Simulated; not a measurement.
# K_B (0) in a 54-atom cell of BP (F-43m), part 2 of 2

Aim: the structure, spin and electronic states of K_B in BP (F-43m) with charge 0. The model is a cell of 54 host atoms with 1 B taken out and 1 K put in.

Plane-wave PAW DFT, r2SCAN; relaxation and single points of a defect supercell.

So far: Starting point; Relaxing the atoms, r2SCAN.

## 3. Single point on the relaxed structure

Level of this step: plane-wave PAW DFT, r2SCAN; single point of a neutral defect supercell on the structure relaxed with r2SCAN; PAW set soft_1.

This run also reports how far each state near the gap is spread.

q0.point/input.yaml reads:

```yaml
crystal:
  checkpoint: "../q0.relax.run"
  host: checkpoint
basis:
  ecutwfc: 500
  xc_grid: 2
hamiltonian:
  xc: r2scan
  pseudopotentials: { kind: paw, paw: { folder: soft_1 } }
kpoints:
  mp_grid: { grid: [2, 2, 2], shift: [0.5, 0.5, 0.5] }
scf:
  occupations: { method: fixed }
  max_iter: 80
output:
  forces: true
  eigenvalues: true
  charged_corrections:
    epsilon: 9.31
    static_epsilon: 9.42
    defect_position: [0.666667, 0.333333, 0.666667]
  eigenstates: { localisation: true }
  populations: true
  band_densities: [{ bands: [v1, v1] }, { bands: [c1, c1] }]
  write_density: true
  write_potential: true
  volumetric_format: npy
  elf: true
checkpoint:
  read: "../q0.relax.run"
  write: "../q0.point.run"
  compress: false
  write_wavefunctions: false
  write_every: 100000
```

Launch:

```console
$ dft run input.yaml --threads 4 --pin off --max-ram 7536MiB --backend cpu --events-out ev --progress --plain --runs-dir out
```

Numbers of over 12 decimals in the logs are rounded to 6 here.

Output:

```text
[...]
crystal.checkpoint: the structure is that of <dir>, a `relax` run, at its step 12: its result, under r2scan at a charge of 0 e; 54 atoms read, 0 with a starting moment; crystal.structure_sha256 for this input is
[...]
Crystal: 54 atoms, lattice volume = 630.129 Å³
Basis set: ecut = 500 eV, 16049 PW (Γ), exchange–correlation on 144×144×144 points (8 copies of the dense FFT grid, shifted against one another)
Bands: 165, of which v1, the nominal top of the filled ones, is band 111 counted from 1 (110 counted from 0)
Symmetry: 1 space group operations
[...]
k-points: 4 of 8 (time reversal used)
[...]
SCF iter   1: F=—  HF=-26127.373371 eV  |F-HF|=—  |Δ(HF+E_count)|=         —  Δρ=1.60e-6  dr2=1.25e-8  dr2_τ=2.15e-10  ethr=1.78e-11  ⟨swp⟩=3.0  Hψ=1548  notcnv=0
[...]
SCF iter   2: F=-26127.373371 eV  HF=-26127.373371 eV  |F-HF|=2.97e-9  |Δ(HF+E_count)|=   4.73e-9  Δρ=1.02e-6  dr2=5.01e-9  dr2_τ=8.44e-11  ethr=5.62e-12  ⟨swp⟩=8.0  Hψ=3069  notcnv=0
SCF 1 converged in 2 iterations: F = -26127.373371 eV  dr2 = 5.01e-9
[...]
SCF converged after 2 iterations
Free energy (F): -26127.373371 eV
[...]
Internal energy: -26127.373371 eV  (E = F + TS)
E sigma→0 (E₀):  -26127.373371 eV
Fermi energy:    10.045126 eV
[...]
--- Forces (eV/Å), atoms counted from 1 ---
  atom   1  B      0.00032562     0.00063812    -0.00123076
  atom   2  P      0.00415354     0.00943918    -0.00744823
  [... 2 atoms left out ...]
  atom   5  B      0.00044173     0.00106112     0.00152520
  [... 16 atoms left out ...]
  atom  22  P     -0.00080992     0.00489612     0.00281271
  [... 1 atom left out ...]
  atom  24  P      0.00726258     0.00841523    -0.00782561
  atom  25  B      0.00356199     0.00271625    -0.00088084
  [... 2 atoms left out ...]
  atom  28  P     -0.00370710     0.00512179     0.00164640
  [... 8 atoms left out ...]
  atom  37  B     -0.00025149    -0.00025259     0.00212650
  [... 2 atoms left out ...]
  atom  40  P     -0.00046666    -0.00401142     0.00425847
  atom  41  B     -0.00334878     0.00007116    -0.00155459
  [... 1 atom left out ...]
  atom  43  B     -0.00039848    -0.00053781     0.00124704
  [... 3 atoms left out ...]
  atom  47  K     -0.00365889    -0.00434626     0.00435391
  [... 7 atoms left out ...]
  max |Σ_I F_I| component: 4.13e-3 eV/Å
--- Band table (eV) ---
[...]
[... further k-points left out ...]
--- Löwdin populations: 54 sites ---
  site symbol       q [e]
     0      B      3.6371
     1      P      4.2367
  [... 2 atoms left out ...]
     4      B      3.6506
  [... 16 atoms left out ...]
    21      P      4.5550
  [... 1 atom left out ...]
    23      P      4.7979
    24      B      3.6525
  [... 2 atoms left out ...]
    27      P      4.5175
  [... 8 atoms left out ...]
    36      B      3.6414
  [... 2 atoms left out ...]
    39      P      4.5397
    40      B      3.6603
  [... 1 atom left out ...]
    42      B      3.6555
  [... 3 atoms left out ...]
    46      K      8.1497
  [... 7 atoms left out ...]
  spilling = 0.009385 (of n_electrons = 222.000000)
--- Band densities, each state counted as filled ---
  window                                       electrons  max residual (eV)  cut levels
  bands: [v1, v1]                               2.000000             3.3e-9           0
  bands: [c1, c1]                               2.000000             1.4e-5           0
```

It took 27 s on 4 threads of Arm Neoverse V1, shared host; peak memory 2.6 GiB.

From eigenstates.tsv, first k-point; energies on the run's zero. The participation number counts the atoms that a state is spread over, of 54; bands count from 0.

```csv
spin,band,energy (eV),occupation,participation,largest share on,share
both,105,8.248,2.00,43.1,P24,0.07
both,106,8.301,2.00,42.1,B11,0.04
both,107,8.710,2.00,44.2,P24,0.04
both,108,8.864,2.00,46.9,P40,0.03
both,109,9.714,2.00,13.4,P22,0.22
both,110,9.962,2.00,15.8,P24,0.18
both,111,10.242,0.00,18.0,P28,0.17
both,112,11.304,0.00,50.5,P50,0.03
both,113,11.313,0.00,49.6,B23,0.03
both,114,11.412,0.00,47.9,P14,0.04
both,115,11.616,0.00,43.7,P48,0.04
```

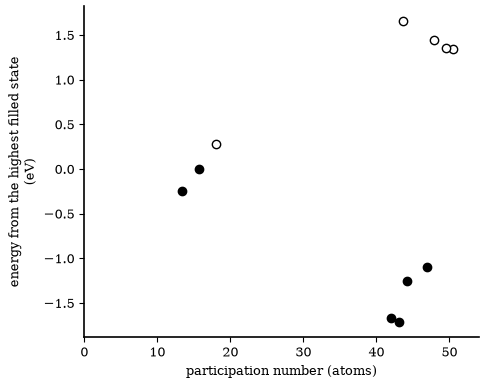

States next to the filling edge at the first k-point: energy against spread. Filled marks are occupied, open marks empty.

Under r2SCAN at the first k-point of a 2×2×2 shifted mesh, the highest filled state is spread over 16 of 54 atoms, and the lowest empty one, 0.28 eV above it, is spread over 18 of 54 atoms.

Valence electrons by atom (Löwdin), nearest atoms first, with the excess over far atoms of the same element, which can also hold differences between inequivalent host sites (the log counts sites from 0):

```csv
atom,distance from the centre (Å),electrons,excess
K47,0.73,8.150,-
P24,1.98,4.798,0.526
P28,2.53,4.518,0.246
P40,2.67,4.540,0.268
P22,2.74,4.555,0.283
B43,3.18,3.655,0.017
B25,3.18,3.652,0.014
B37,3.20,3.641,0.003
```

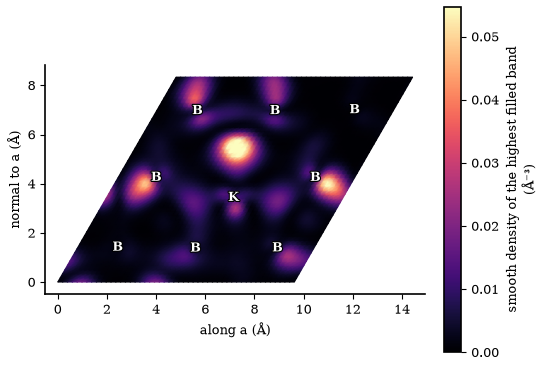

Smooth density of the highest filled band in the ac plane at fractional y = 0.333, through the centre, with atoms of B and K within 0.45 Å of it.

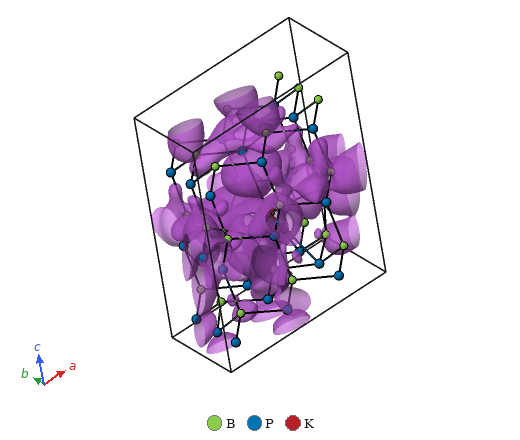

Surface of smooth density of the highest filled band = 0.0043 Å⁻³, which holds about 70 % of the integral of its size.

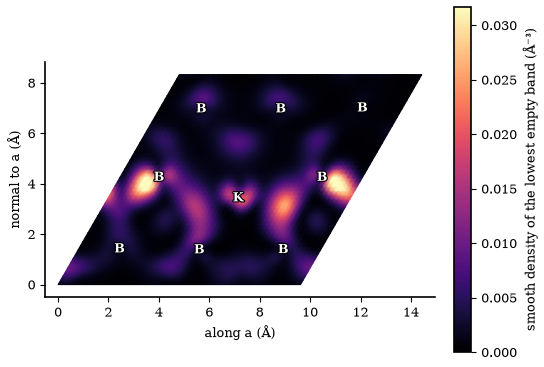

Smooth density of the lowest empty band in the ac plane at fractional y = 0.333, through the centre, with atoms of B and K within 0.45 Å of it.

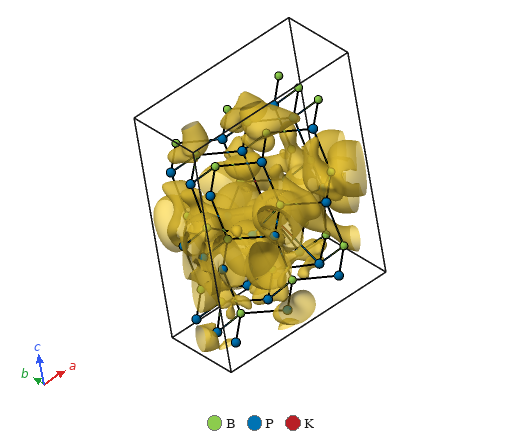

Surface of smooth density of the lowest empty band = 0.0042 Å⁻³, which holds about 70 % of the integral of its size.

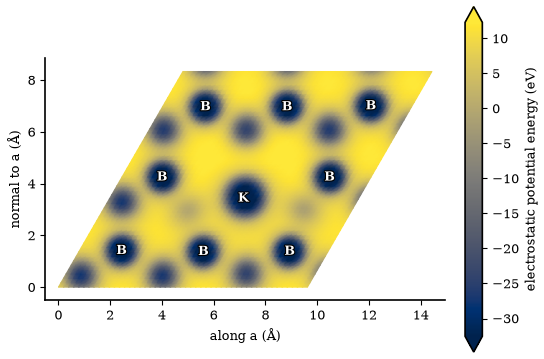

Electrostatic potential energy in the ac plane at fractional y = 0.333, through the centre, with atoms of B and K within 0.45 Å of it. With pseudopotentials it is smooth inside the atoms' cores, unlike the true potential.

From the caveats of place-levels on the r2SCAN run of this state at a 2×2×2 shifted mesh, each cut to its opening words:

- charge 0: the far atoms show a dipole or second moment of the defect's charge, for which the correction takes or leaves out 0.419 eV: further moments aren't read, and [...]

## 4. Results

```
charge                                                                 : 0
total moment                                                           : none, the run has no spin polarisation
energy gained in the first finished relaxation of this state as set up : 13.02 eV, from the randomly displaced start
largest displacement from the ideal sites                              : 0.78 Å
neighbours of K47                                                      : P 2.52, P 2.52, P 2.54, B 2.67, P 2.70, B 2.71 Å
move of K47 off its site                                               : 0.72 Å
highest filled state at the first k-point                              : spread over 16 of 54 atoms
lowest empty state at the first k-point                                : 0.28 eV above it, spread over 18 of 54 atoms
```

At charge 0 the cell relaxes by 13.02 eV from its start (a figure that depends in part on that start) in its first finished relaxation; after the last one (r2SCAN) atoms stand up to 0.78 Å from the ideal sites; at the first k-point the highest filled state is spread over 16 of 54 atoms and the lowest empty one lies 0.28 eV above it. place-levels (r2SCAN) holds charge 0 at 0 μB (lowest) and 2 μB (0.07 eV over the lowest), and puts (+1/0) at 0.48 eV and (0/−1) at 1.07 eV above the valence top, with a gap of 1.41 eV. The energy fell by 13.018 eV from the randomly displaced start; against the sites as typed, P22 ends farthest off, by 0.78 Å, once the mean shift is taken out. K47 ends 0.73 Å from where it was put, so the defect's name tells the start alone. Keep in mind: r2SCAN makes the gap too small and tends to spread out bound carriers.

[Logs are printed without paths, hosts, clocks, repeated set-up lines and the standing remarks that a program may print on its own settings, such as how far it seeks lower states.]

[Hosts, paths, dates, database ids (printed as entryN), source tags and the programs' standing remarks are cut or masked in the printed files.]

[A defect's name tells the site on which it was built; relaxed atoms can leave that site.]

[For some hosts the program warned that the k-mesh of the response run may be too coarse for force constants and the static dielectric constant; such warnings are not shown here.]
